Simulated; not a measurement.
# Br_i in SrBr₂ by LDA and r²SCAN

A Br interstitial, placed in a void with 9 neighbours (Br_i) in SrBr₂ (Pnma), in a supercell of 48 atoms, run with LDA and with r²SCAN, both on PBEsol geometries. Chemical potentials are those of the pure elements in each functional. For Br this is the Br-rich limit, where the defect costs the least; other conditions shift all charge states alike. Each panel has its own valence edge at zero. The table lists the levels that lie inside the gap in both.

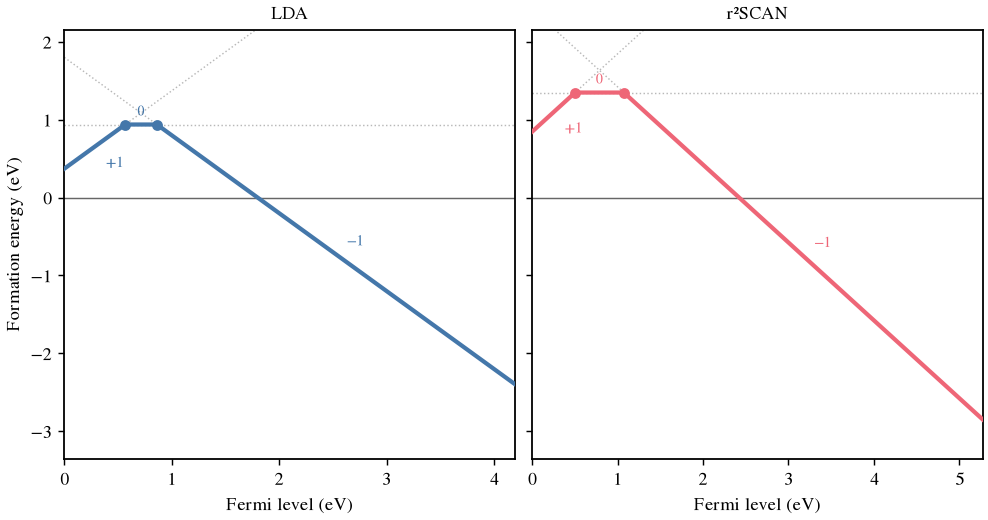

```
level above the valence edge (eV)   LDA  r²SCAN
                          ε(+1/0)  0.57    0.50
                          ε(0/−1)  0.86    1.07
                              gap  4.20    5.27
```

The gap opens from 4.20 eV in LDA to 5.27 eV in r²SCAN. Through the gap the lowest state goes +1 → 0 → −1 in both. Of the levels inside both gaps, counted from each one's valence edge, ε(0/−1) moves the most, up by 0.21 eV. Under these conditions the neutral defect costs 0.94 eV in LDA and 1.35 eV in r²SCAN. Charge states from +1 to −1 were run. Only this site was run; in some charge states another one may be lower. Where a line runs below zero the crystal would take up the defect until the Fermi level has moved. Dotted lines continue the other charge states. Whether SrBr₂ takes this structure at room conditions isn't tested here.

Values given without a source come from calculations.

Wall times in the study that this comes from, which may hold more runs than are used here, all on 4 threads of Arm Neoverse V1, shared host:

| run | level | formula | atoms | charge | k-mesh | cutoff | wall time |
| --- | --- | --- | --- | --- | --- | --- | --- |
| SCF | r2SCAN | Sr16Br33 | 49 | -1 | 1×1×1 | 500 eV | 28 s |
| SCF | r2SCAN, spin-polarised | Sr16Br33 | 49 | 0 | 1×1×1 | 500 eV | 1.7 min |
| SCF | r2SCAN | Sr16Br33 | 49 | +1 | 1×1×1 | 500 eV | 30 s |
| SCF | r2SCAN | SrBr2 | 48 | 0 | 1×1×1 | 500 eV | 37 s |
| place-levels (post-processing) | r2SCAN | Sr16Br33 | 49 | 0 | – | – | 0.33 s |
| SCF | LDA | Sr16Br33 | 49 | -1 | 1×1×1 | 420 eV | 13 s |
| SCF | LDA, spin-polarised | Sr16Br33 | 49 | 0 | 1×1×1 | 420 eV | 35 s |
| SCF | LDA | Sr16Br33 | 49 | +1 | 1×1×1 | 420 eV | 14 s |
| SCF | LDA | SrBr2 | 48 | 0 | 1×1×1 | 420 eV | 21 s |
| place-levels (post-processing) | LDA | Sr16Br33 | 49 | 0 | – | – | 0.31 s |

Each time is that of one step. Some steps read the files of earlier runs, which need not all be listed here.
